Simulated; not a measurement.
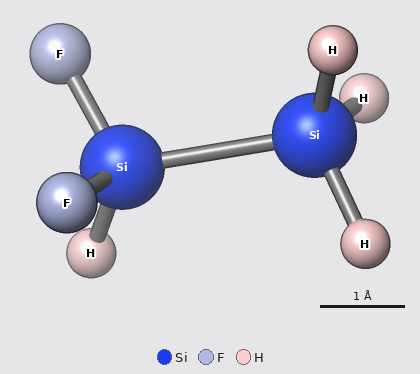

The starting structure (ball-and-stick view, seen at a tilt). Bond lengths as drawn: F–Si 1.59 to 1.61 Å, H–Si 1.48 to 1.49 Å and Si–Si 2.34 Å.

## Si2H4F2: geometry relaxation

Si2H4F2, computed with RKS PBE0-D4/def2-TZVP.

Figures and captions count atoms from 1; the log counts them from 0 in places.

### The input
```yaml
crystal:
  periodic: [false, false, false]
  atoms:
    - {symbol: Si, position_ang: [-1.046499, 0.648426, -0.529935]}
    - {symbol: Si, position_ang: [0.292564, -1.273975, -0.517724]}
    - {symbol: F, position_ang: [-2.519665, 0.284444, -0.048567]}
    - {symbol: F, position_ang: [-0.490026, 1.727178, 0.522098]}
    - {symbol: H, position_ang: [-1.163312, 1.357366, -1.825232]}
    - {symbol: H, position_ang: [1.674083, -0.908895, -0.918998]}
    - {symbol: H, position_ang: [0.280721, -1.898940, 0.827177]}
    - {symbol: H, position_ang: [-0.282934, -2.211151, -1.518919]}
basis:
  gaussian: {orbitals: def2-TZVP}
hamiltonian: {xc: pbe0, dispersion: d4}
relax: {f_tol: 0.005, max_steps: 200}
```

Machine: 8 threads of Oxide Virtual Turin-like, 27 GiB of memory available, shared host.

Run as:
```bash
dft run in.yaml --threads 8 --pin off --events-out ev --progress --plain --max-ram 19148MiB
```

### What the program printed
```
Functional definition: PBE0
  name "PBE0"
  cite "Adamo & Barone, J. Chem. Phys. 110, 6158 (1999) doi:10.1063/1.478522"
  cite "Perdew, Burke & Ernzerhof, Phys. Rev. Lett. 77, 3865 (1996) doi:10.1103/PhysRevLett.77.3865"
  parent pbe
  parameter a = 0.25
  parameter kappa = 0.804
  parameter beta = 0.06672455060314922
  exchange = (1 - a)*pbe_x(kappa = kappa, mu = beta*pi^2/3) + a*exact_x
  correlation = pbe_c(beta = beta)
1024 factors; their error is unknown
mean field evaluation 1: about -21245.9735 eV, gradient 4.2e1 eV
mean field evaluation 2: about -21242.7777 eV, gradient 6.5e1 eV
mean field evaluation 4: about -21248.4183 eV, gradient 8.7e-1 eV
mean field evaluation 8: about -21248.4219 eV, gradient 1.2e-2 eV
mean field evaluation 16: about -21248.5102 eV, gradient 2.6e-5 eV
mean field -21248.51016579 eV, -780.8683458351 hartree, gradient 2.6e-5 eV, S^2 0.000000; 0 other end points of the search recorded, 0 dependent functions left out
the calculation of the forces begins
reference -21248.51019683 eV, -780.8683469761 hartree; 25, 25 occupied and 135, 135 virtual orbitals, 1024 factors
relax step   1: F+E_penalty+E_count = -21248.63756968 eV  Δ(F+E_penalty+E_count) = +0.000e0 eV  max|allowed force component| = 4.161e-1 eV/Å  Δτ_max = 0.0000 Å  (24 SCF iters, accepted)
these checks for a lower state are left out or cut short: starts, cluster_reference, orbital_swaps, neighbouring_geometries, increment
1024 factors; their error is unknown
mean field -21248.51434056 eV, -780.8684992552 hartree, gradient 8.6e-6 eV, S^2 0.000000; 0 other end points of the search recorded, 0 dependent functions left out
the calculation of the forces begins
reference -21248.51437159 eV, -780.8685003956 hartree; 25, 25 occupied and 135, 135 virtual orbitals, 1024 factors
relax step   2: F+E_penalty+E_count = -21248.64181348 eV  Δ(F+E_penalty+E_count) = -4.244e-3 eV  max|allowed force component| = 2.260e-1 eV/Å  Δτ_max = 0.0234 Å  (28 SCF iters, accepted)
these checks for a lower state are left out or cut short: starts, cluster_reference, orbital_swaps, neighbouring_geometries, increment
1024 factors; their error is unknown
mean field -21248.51592154 eV, -780.8685573553 hartree, gradient 2.2e-5 eV, S^2 0.000000; 0 other end points of the search recorded, 0 dependent functions left out
the calculation of the forces begins
reference -21248.51595257 eV, -780.8685584956 hartree; 25, 25 occupied and 135, 135 virtual orbitals, 1024 factors
relax step   3: F+E_penalty+E_count = -21248.64344348 eV  Δ(F+E_penalty+E_count) = -1.630e-3 eV  max|allowed force component| = 5.260e-2 eV/Å  Δτ_max = 0.0207 Å  (27 SCF iters, accepted)
these checks for a lower state are left out or cut short: starts, cluster_reference, orbital_swaps, neighbouring_geometries, increment
1024 factors; their error is unknown
mean field evaluation 32: about -21248.4258 eV, gradient 6.4e-4 eV
mean field -21248.51620759 eV, -780.8685678674 hartree, gradient 2.6e-5 eV, S^2 0.000000; 0 other end points of the search recorded, 0 dependent functions left out
the calculation of the forces begins
reference -21248.51623863 eV, -780.8685690081 hartree; 25, 25 occupied and 135, 135 virtual orbitals, 1024 factors
relax step   4: F+E_penalty+E_count = -21248.64373624 eV  Δ(F+E_penalty+E_count) = -2.928e-4 eV  max|allowed force component| = 1.255e-2 eV/Å  Δτ_max = 0.0083 Å  (27 SCF iters, accepted)
these checks for a lower state are left out or cut short: starts, cluster_reference, orbital_swaps, neighbouring_geometries, increment
1024 factors; their error is unknown
mean field -21248.51625684 eV, -780.8685696773 hartree, gradient 2.4e-5 eV, S^2 0.000000; 0 other end points of the search recorded, 0 dependent functions left out
the calculation of the forces begins
reference -21248.51628787 eV, -780.8685708177 hartree; 25, 25 occupied and 135, 135 virtual orbitals, 1024 factors
relax step   5: F+E_penalty+E_count = -21248.64378877 eV  Δ(F+E_penalty+E_count) = -5.253e-5 eV  max|allowed force component| = 8.016e-3 eV/Å  Δτ_max = 0.0059 Å  (27 SCF iters, accepted)
these checks for a lower state are left out or cut short: starts, cluster_reference, orbital_swaps, neighbouring_geometries, increment
1024 factors; their error is unknown
mean field -21248.51626194 eV, -780.8685698645 hartree, gradient 8.6e-6 eV, S^2 0.000000; 0 other end points of the search recorded, 0 dependent functions left out
the calculation of the forces begins
reference -21248.51629297 eV, -780.8685710050 hartree; 25, 25 occupied and 135, 135 virtual orbitals, 1024 factors
relax step   6: F+E_penalty+E_count = -21248.64379492 eV  Δ(F+E_penalty+E_count) = -6.153e-6 eV  max|allowed force component| = 3.194e-4 eV/Å  Δτ_max = 0.0025 Å  (23 SCF iters, accepted)
1024 factors; their error is unknown
mean field evaluation 64: about -21248.5163 eV, gradient 1.5e-3 eV
```

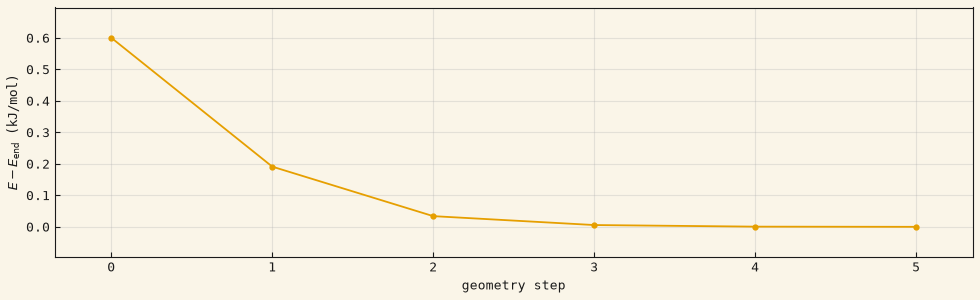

Progress of the relaxation, step by step (the first geometry is step 0 here and step 1 in the log).

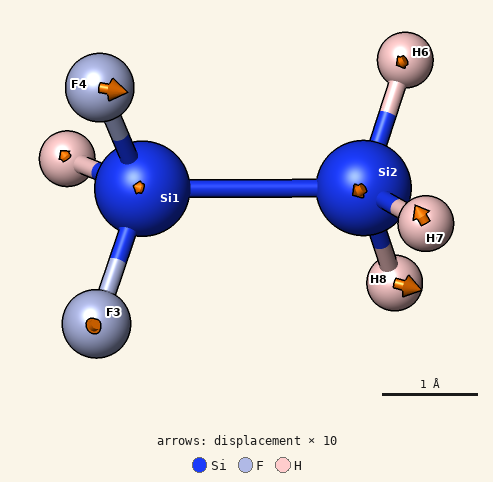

The starting structure with the displacements as orange arrows, magnified 10 times (ball-and-stick view, seen at a tilt). The two geometries are laid on each other by the best rigid fit. The largest move after the best rigid fit is that of F4, 0.032 Å. Largest moves by element: F 0.032 Å, H 0.032 Å, Si 0.017 Å. Among the contacts that change: Si1–F4 1.606 → 1.593 Å. Among the angles that change: Si1–Si2–H8 107.0° → 109.0°. After 5 geometry steps the energy has fallen by 0.60 kJ/mol. Largest force component: 0.42 eV/Å at the start, 0.00032 eV/Å at the end. (Atoms are counted from 1 in the order of the input.)

```
mean field -21248.51626194 eV, -780.8685698645 hartree, gradient 8.8e-6 eV, S^2 0.000000; 1 other end points of the search recorded, 0 dependent functions left out
the calculation of the forces begins
reference -21248.51629297 eV, -780.8685710050 hartree; 25, 25 occupied and 135, 135 virtual orbitals, 1024 factors
Total energy: -21248.64382596 eV, -780.8732577559 hartree
Atom 0 at    -1.049848     0.659255    -0.526773 Å, force    -0.000043     0.000113    -0.000143 eV/Å
Atom 1 at     0.279285    -1.269136    -0.526523 Å, force    -0.000123     0.000151     0.000054 eV/Å
Atom 2 at    -2.528335     0.286405    -0.064446 Å, force    -0.000089    -0.000012    -0.000238 eV/Å
Atom 3 at    -0.477722     1.700110     0.535288 Å, force    -0.000104    -0.000106     0.000110 eV/Å
Atom 4 at    -1.160038     1.368908    -1.822992 Å, force     0.000236    -0.000012     0.000263 eV/Å
Atom 5 at     1.663987    -0.904401    -0.925196 Å, force     0.000088     0.000054    -0.000319 eV/Å
Atom 6 at     0.290765    -1.877460     0.828462 Å, force     0.000210     0.000016     0.000284 eV/Å
Atom 7 at    -0.273162    -2.239229    -1.507919 Å, force    -0.000175    -0.000203    -0.000011 eV/Å
Dipole moment:     0.190525    -0.179215    -0.228900 e Å
```

### Trajectory as extended XYZ (Å, eV, eV/Å), 6 frames, from step=1 to step=6
```
8
Properties=species:S:1:pos:R:3:forces:R:3 step=1 energy=-21248.63757
Si   -1.0465    0.6484   -0.5299    0.1425   0.4161   0.3282
Si    0.2926   -1.2740   -0.5177   -0.1260   0.0498  -0.0727
F    -2.5197    0.2844   -0.0486   -0.0420  -0.0698  -0.0255
F    -0.4900    1.7272    0.5221   -0.0719  -0.2959  -0.2399
H    -1.1633    1.3574   -1.8252   -0.0019  -0.0490  -0.0426
H     1.6741   -0.9089   -0.9190    0.0324  -0.0095   0.0147
H     0.2807   -1.8989    0.8272    0.0286  -0.0121   0.0229
H    -0.2829   -2.2112   -1.5189    0.0383  -0.0297   0.0151
8
Properties=species:S:1:pos:R:3:forces:R:3 step=2 energy=-21248.64181
Si   -1.0473    0.6611   -0.5287    0.0932   0.1777   0.2260
Si    0.2795   -1.2685   -0.5254    0.0058  -0.0122  -0.0210
F    -2.5172    0.2807   -0.0480   -0.0381  -0.0024  -0.0302
F    -0.4845    1.7211    0.5322   -0.0626  -0.1931  -0.2058
H    -1.1630    1.3600   -1.8302   -0.0120   0.0041   0.0082
H     1.6668   -0.9094   -0.9161    0.0191   0.0068  -0.0034
H     0.2818   -1.8894    0.8227   -0.0030   0.0037   0.0198
H    -0.2711   -2.2312   -1.5166   -0.0025   0.0154   0.0065
8
Properties=species:S:1:pos:R:3:forces:R:3 step=3 energy=-21248.64344
Si   -1.0525    0.6585   -0.5278    0.0190   0.0239   0.0526
Si    0.2801   -1.2667   -0.5270   -0.0053  -0.0320  -0.0040
F    -2.5277    0.2922   -0.0494    0.0070  -0.0104  -0.0295
F    -0.4756    1.7027    0.5296    0.0012  -0.0060  -0.0310
H    -1.1651    1.3593   -1.8286   -0.0149   0.0075   0.0064
H     1.6692   -0.9068   -0.9145   -0.0051   0.0149  -0.0043
H     0.2836   -1.8827    0.8244   -0.0042  -0.0003   0.0039
H    -0.2672   -2.2321   -1.5168    0.0024   0.0024   0.0060
8
Properties=species:S:1:pos:R:3:forces:R:3 step=4 energy=-21248.64374
Si   -1.0502    0.6596   -0.5272    0.0075  -0.0094   0.0008
Si    0.2797   -1.2696   -0.5267   -0.0050   0.0080  -0.0005
F    -2.5265    0.2891   -0.0570   -0.0117  -0.0081  -0.0079
F    -0.4769    1.7025    0.5318    0.0126   0.0088   0.0001
H    -1.1641    1.3655   -1.8256   -0.0008  -0.0013   0.0073
H     1.6661   -0.9042   -0.9197   -0.0037  -0.0005   0.0004
H     0.2862   -1.8813    0.8270    0.0002   0.0012  -0.0027
H    -0.2695   -2.2372   -1.5127    0.0009   0.0013   0.0026
8
Properties=species:S:1:pos:R:3:forces:R:3 step=5 energy=-21248.64379
Si   -1.0500    0.6594   -0.5264    0.0042  -0.0032  -0.0080
Si    0.2792   -1.2690   -0.5266   -0.0002  -0.0001   0.0012
F    -2.5278    0.2868   -0.0622   -0.0045  -0.0007   0.0021
F    -0.4767    1.7015    0.5336    0.0010   0.0023   0.0038
H    -1.1615    1.3672   -1.8235   -0.0003   0.0012   0.0005
H     1.6645   -0.9043   -0.9231    0.0005   0.0010  -0.0003
H     0.2889   -1.8789    0.8277    0.0006  -0.0004   0.0012
H    -0.2718   -2.2382   -1.5096   -0.0012   0.0000  -0.0004
8
Properties=species:S:1:pos:R:3:forces:R:3 step=6 energy=-21248.64379
Si   -1.0498    0.6593   -0.5268    0.0000   0.0001  -0.0001
Si    0.2793   -1.2691   -0.5265   -0.0001   0.0002   0.0001
F    -2.5283    0.2864   -0.0644   -0.0001   0.0000  -0.0002
F    -0.4777    1.7001    0.5353   -0.0001  -0.0001   0.0001
H    -1.1600    1.3689   -1.8230    0.0002   0.0000   0.0003
H     1.6640   -0.9044   -0.9252    0.0001   0.0001  -0.0003
H     0.2908   -1.8775    0.8285    0.0002   0.0000   0.0003
H    -0.2732   -2.2392   -1.5079   -0.0002  -0.0002   0.0000
```

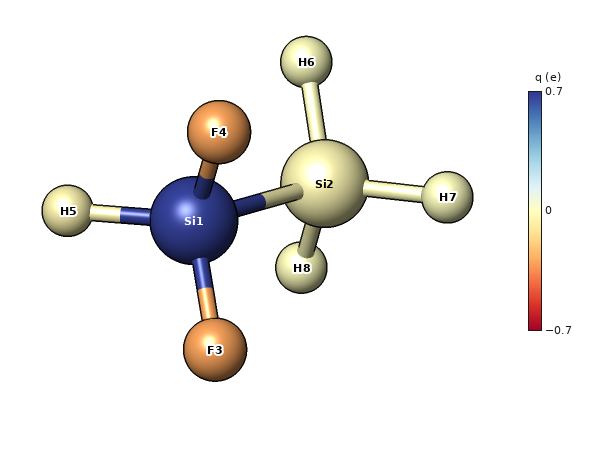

Mulliken charges, as the colour of each atom (ball-and-stick view, seen at a tilt; atoms are numbered from 1 in the order of the input; Mulliken charges depend strongly on the basis). By element: Si −0.03 to +0.67, F −0.30 and H −0.04 to +0.01 e.

### Key numbers

| quantity | value |
| --- | --- |
| outcome | converged |
| total energy | −21248.6438 eV |
| mean-field energy | −21248.5163 eV |
| dispersion energy | −0.1275 eV |
| SCF solution under orbital rotations | stable |
| largest force (length of the vector) at the end | under 0.001 eV/Å |
| dipole moment | 1.67 D |
| wall time | 7.5 s (CPU time 38 s) |
| peak memory | 0.57 GiB |
